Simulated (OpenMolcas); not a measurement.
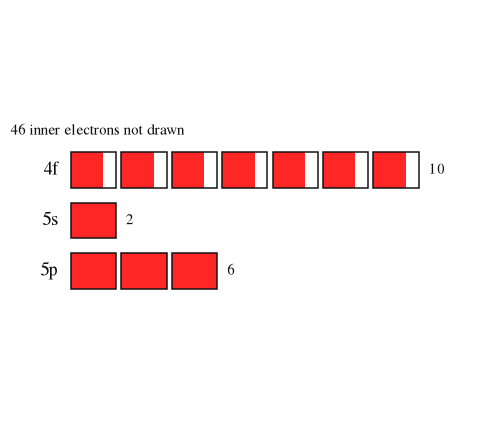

Fig. 1: The outer shells of the leading configuration of the lowest level: a box for each of the 2l + 1 orbitals, shaded by the share of the shell that is filled, with the electron count at the right.

# Multiconfigurational calculation: Ho³⁺ (part 1 of 2)

System: Ho³⁺, among 8 point charges of −0.5 e at 2.78 Å, hexagonal bipyramid (D6h), axial distortion 1.03, whose field is part of the energies.
Method: state-averaged CASSCF, active space 10 electrons in the shell 4f, basis ANO-RCC-VDZP, DKH2 scalar Hamiltonian, spin-orbit coupling by RASSI with atomic mean-field integrals (OpenMolcas).

### Log (extracts)
```
--- SEWARD ---
Basis set label: HO.ANO-RCC...7S6P4D2F1G.

      Electronic valence basis set:
      ------------------
      Associated Effective Charge  67.000000 au
      Associated Actual Charge     67.000000 au
      Nuclear Model: Point charge

      Shell  nPrim  nBasis  Cartesian Spherical Contaminant
         s      25       7        X
         p      22       6        X
         d      15       4                 X
         f      11       2                 X
         g       4       1                 X
                  Relativistic Douglas-Kroll-Hess integrals:
                    - DKH order of Hamiltonian: 2
                    - DKH order of Properties : 0
                  Atomic mean-field integrals
--- RASSCF ---
Wave function specifications:
      -----------------------------

      Number of closed shell electrons          54
      Number of electrons in active shells      10
      Max number of holes in RAS1 space          0
      Max nr of electrons in RAS3 space          0
      Number of inactive orbitals               27
      Number of active orbitals                  7
      Number of secondary orbitals              34
      Spin quantum number                      2.0
      State symmetry                             1
Orbital specifications:
      -----------------------

      Symmetry species                           1   2
                                                ag  au
      Frozen orbitals                            0   0
      Inactive orbitals                         15  12
      Active orbitals                            0   7
      RAS1 orbitals                              0   0
      RAS2 orbitals                              0   7
      RAS3 orbitals                              0   0
      Secondary orbitals                        21  13
      Deleted orbitals                           0   0
      Number of basis functions                 36  32
      Number of CSFs                            35
      Number of root(s) required                35
      Iter CI   SX   CI       RASSCF       Energy    max ROT     max BLB   max BLB  Level Ln srch  Step   QN
          iter iter root      energy       change     param      element    value   shift minimum  type update
 Nr of preliminary CI iterations:   1
      Total energies have been shifted. Add               -12000.00 au
        1   1    7    0  -605.60657081    0.00E+00  -6.73E-02   19  32 2  3.17E-01*  0.00   0.00    SX    NO
        2   1    8    0  -605.64890427   -4.23E-02*  7.22E-02   14  27 2 -3.02E-01*  0.00   0.00    SX    NO
        3   1    7    0  -605.63900075    9.90E-03* -7.07E-02   16  29 2  3.27E-01*  0.00   0.00    SX    NO
        4   1    8    0  -605.64910289   -1.01E-02* -7.12E-02   15  28 2 -2.98E-01*  0.00   0.00    SX    NO
        5   1    7    0  -605.63806876    1.10E-02*  2.22E-02   16  29 2  3.30E-01*  0.00   0.49    LS   YES
        6   1    7    0  -605.73322563   -9.52E-02* -2.55E-02   16  29 2  1.27E-01*  0.00   1.64    SX   YES
        7   1    7    0  -605.73970681   -6.48E-03*  2.08E-02   15  28 2 -9.66E-02*  0.00   0.56    SX   YES
        8   1    7    0  -605.74212424   -2.42E-03*  1.84E-02   15  28 2  8.63E-02*  0.00   0.53    SX   YES
        9   1    7    0  -605.74387005   -1.75E-03* -1.66E-02   15  28 2 -7.49E-02*  0.00   0.53    SX   YES
       10   1    7    0  -605.74470783   -8.38E-04*  1.54E-02   15  28 2  7.05E-02*  0.00   0.52    SX   YES
        ...
       26   1    7    0  -605.74761428    6.06E-06* -7.58E-03   15  28 2  4.71E-02*  0.00   0.50    SX   YES
       27   1    7    0  -605.74956467   -1.95E-03* -2.23E-03   15  28 2 -1.96E-02*  0.00   0.70    QN   YES
       28   1    4    0  -605.74997753   -4.13E-04* -1.10E-05   12  25 2  7.27E-05   0.00   1.00    QN   YES
       29   1    3    0  -605.74997754   -4.54E-09  -1.37E-06   12  25 2  6.96E-06   0.00   1.12    QN   YES
      Convergence after 29 iterations
       30   1    3    0  -605.74997754   -6.91E-11  -1.37E-06   16  29 2  1.65E-07   0.00   1.12    QN   YES
      Natural orbitals and occupation numbers for root  1
      sym 2:   1.294937   1.666093   1.162921   1.784519   1.162921   1.666093   1.262516
      Natural orbitals and occupation numbers for root  2
      sym 2:   1.242915   1.610441   1.757036   1.396256   1.038745   1.603737   1.350870
      Natural orbitals and occupation numbers for root  3
      sym 2:   1.421967   1.032210   1.545865   1.786685   1.568797   1.431183   1.213294
::    RASSCF root number  1 Total energy: -12605.83123226
::    RASSCF root number  2 Total energy: -12605.83120138
::    RASSCF root number  3 Total energy: -12605.83120138
::    RASSCF root number  4 Total energy: -12605.83111610
::    RASSCF root number  5 Total energy: -12605.83111610
::    RASSCF root number  6 Total energy: -12605.83102238
::    RASSCF root number  7 Total energy: -12605.83095003
::    RASSCF root number  8 Total energy: -12605.83084780
::    RASSCF root number  9 Total energy: -12605.83084780
::    RASSCF root number 10 Total energy: -12605.83074406
::    RASSCF root number 11 Total energy: -12605.83074406
::    RASSCF root number 12 Total energy: -12605.83070545
::    RASSCF root number 13 Total energy: -12605.83070480
::    RASSCF root number 14 Total energy: -12605.75049548
::    RASSCF root number 15 Total energy: -12605.75045624
::    RASSCF root number 16 Total energy: -12605.74998426
::    RASSCF root number 17 Total energy: -12605.74990879
::    RASSCF root number 18 Total energy: -12605.74990879
::    RASSCF root number 19 Total energy: -12605.74972591
::    RASSCF root number 20 Total energy: -12605.74972591
::    RASSCF root number 21 Total energy: -12605.74968505
::    RASSCF root number 22 Total energy: -12605.70389977
::    RASSCF root number 23 Total energy: -12605.70384843
::    RASSCF root number 24 Total energy: -12605.70376733
::    RASSCF root number 25 Total energy: -12605.70376733
::    RASSCF root number 26 Total energy: -12605.70364019
::    RASSCF root number 27 Total energy: -12605.70364019
::    RASSCF root number 28 Total energy: -12605.70360017
::    RASSCF root number 29 Total energy: -12605.70360017
::    RASSCF root number 30 Total energy: -12605.70353009
--- RASSCF ---
Wave function specifications:
      -----------------------------

      Number of closed shell electrons          54
      Number of electrons in active shells      10
      Max number of holes in RAS1 space          0
      Max nr of electrons in RAS3 space          0
      Number of inactive orbitals               27
      Number of active orbitals                  7
      Number of secondary orbitals              34
      Spin quantum number                      1.0
      State symmetry                             1
Orbital specifications:
      -----------------------

      Symmetry species                           1   2
                                                ag  au
      Frozen orbitals                            0   0
      Inactive orbitals                         15  12
      Active orbitals                            0   7
      RAS1 orbitals                              0   0
      RAS2 orbitals                              0   7
      RAS3 orbitals                              0   0
      Secondary orbitals                        21  13
      Deleted orbitals                           0   0
      Number of basis functions                 36  32
      Number of CSFs                           210
      Number of root(s) required               162
      Iter CI   SX   CI       RASSCF       Energy    max ROT     max BLB   max BLB  Level Ln srch  Step   QN
          iter iter root      energy       change     param      element    value   shift minimum  type update
 Nr of preliminary CI iterations:   1
        1   1    0    0-12605.63995332    0.00E+00   0.00E+00   17  30 2 -1.08E-02*  0.00   0.00    SX    NO
      Natural orbitals and occupation numbers for root  1
      sym 2:   1.398607   1.420096   1.466639   1.431377   1.466590   1.420096   1.396595
      Natural orbitals and occupation numbers for root  2
      sym 2:   1.398607   1.420096   1.466590   1.431377   1.466639   1.420096   1.396595
      Natural orbitals and occupation numbers for root  3
      sym 2:   1.409052   1.444917   1.405525   1.488306   1.405525   1.444917   1.401758
::    RASSCF root number  1 Total energy: -12605.73458308
::    RASSCF root number  2 Total energy: -12605.73458308
::    RASSCF root number  3 Total energy: -12605.73453858
::    RASSCF root number  4 Total energy: -12605.73453836
::    RASSCF root number  5 Total energy: -12605.73450971
::    RASSCF root number  6 Total energy: -12605.73450971
::    RASSCF root number  7 Total energy: -12605.73449329
::    RASSCF root number  8 Total energy: -12605.73449329
::    RASSCF root number  9 Total energy: -12605.73448753
::    RASSCF root number 10 Total energy: -12605.73447776
::    RASSCF root number 11 Total energy: -12605.73447714
::    RASSCF root number 12 Total energy: -12605.73447714
::    RASSCF root number 13 Total energy: -12605.73447674
::    RASSCF root number 14 Total energy: -12605.73447674
::    RASSCF root number 15 Total energy: -12605.73447670
::    RASSCF root number 16 Total energy: -12605.70791057
::    RASSCF root number 17 Total energy: -12605.70786925
::    RASSCF root number 18 Total energy: -12605.70786925
::    RASSCF root number 19 Total energy: -12605.70775159
::    RASSCF root number 20 Total energy: -12605.70775159
::    RASSCF root number 21 Total energy: -12605.70759141
::    RASSCF root number 22 Total energy: -12605.70757010
::    RASSCF root number 23 Total energy: -12605.70740884
::    RASSCF root number 24 Total energy: -12605.70740884
::    RASSCF root number 25 Total energy: -12605.70731480
::    RASSCF root number 26 Total energy: -12605.70731480
::    RASSCF root number 27 Total energy: -12605.69755829
::    RASSCF root number 28 Total energy: -12605.69753116
::    RASSCF root number 29 Total energy: -12605.69753116
::    RASSCF root number 30 Total energy: -12605.69745387
--- RASSCF ---
Wave function specifications:
      -----------------------------

      Number of closed shell electrons          54
      Number of electrons in active shells      10
      Max number of holes in RAS1 space          0
      Max nr of electrons in RAS3 space          0
      Number of inactive orbitals               27
      Number of active orbitals                  7
      Number of secondary orbitals              34
      Spin quantum number                      0.0
      State symmetry                             1
Orbital specifications:
      -----------------------

      Symmetry species                           1   2
                                                ag  au
      Frozen orbitals                            0   0
      Inactive orbitals                         15  12
      Active orbitals                            0   7
      RAS1 orbitals                              0   0
      RAS2 orbitals                              0   7
      RAS3 orbitals                              0   0
      Secondary orbitals                        21  13
      Deleted orbitals                           0   0
      Number of basis functions                 36  32
      Number of CSFs                           196
      Number of root(s) required               162
      Iter CI   SX   CI       RASSCF       Energy    max ROT     max BLB   max BLB  Level Ln srch  Step   QN
          iter iter root      energy       change     param      element    value   shift minimum  type update
 Nr of preliminary CI iterations:   1
        1   1    0    0-12605.55836405    0.00E+00   0.00E+00   17  30 2 -1.84E-02*  0.00   0.00    SX    NO
      Natural orbitals and occupation numbers for root  1
      sym 2:   1.221905   1.492464   1.356376   1.863238   1.356376   1.492247   1.217394
      Natural orbitals and occupation numbers for root  2
      sym 2:   1.221905   1.492247   1.356376   1.863238   1.356376   1.492464   1.217394
      Natural orbitals and occupation numbers for root  3
      sym 2:   1.325366   1.309665   1.818496   1.105143   1.817860   1.309671   1.313798
::    RASSCF root number  1 Total energy: -12605.67600807
::    RASSCF root number  2 Total energy: -12605.67600807
::    RASSCF root number  3 Total energy: -12605.67584736
::    RASSCF root number  4 Total energy: -12605.67584736
::    RASSCF root number  5 Total energy: -12605.67569849
::    RASSCF root number  6 Total energy: -12605.67569743
::    RASSCF root number  7 Total energy: -12605.67556241
::    RASSCF root number  8 Total energy: -12605.67556241
::    RASSCF root number  9 Total energy: -12605.67544562
::    RASSCF root number 10 Total energy: -12605.67544562
::    RASSCF root number 11 Total energy: -12605.67537024
::    RASSCF root number 12 Total energy: -12605.67532015
::    RASSCF root number 13 Total energy: -12605.67527000
::    RASSCF root number 14 Total energy: -12605.67527000
::    RASSCF root number 15 Total energy: -12605.67522782
::    RASSCF root number 16 Total energy: -12605.67522782
::    RASSCF root number 17 Total energy: -12605.67521338
::    RASSCF root number 18 Total energy: -12605.65803367
::    RASSCF root number 19 Total energy: -12605.65803367
::    RASSCF root number 20 Total energy: -12605.65790121
::    RASSCF root number 21 Total energy: -12605.65786067
::    RASSCF root number 22 Total energy: -12605.65786067
::    RASSCF root number 23 Total energy: -12605.64487330
::    RASSCF root number 24 Total energy: -12605.64475783
::    RASSCF root number 25 Total energy: -12605.64475783
::    RASSCF root number 26 Total energy: -12605.64445910
::    RASSCF root number 27 Total energy: -12605.64445910
::    RASSCF root number 28 Total energy: -12605.64413818
::    RASSCF root number 29 Total energy: -12605.64411676
::    RASSCF root number 30 Total energy: -12605.64401267
```

(Continued in part 2.) Outcome of the run: converged.

Time and hardware: the OpenMolcas run behind this took 79 s of wall time on one thread (processor not recorded).
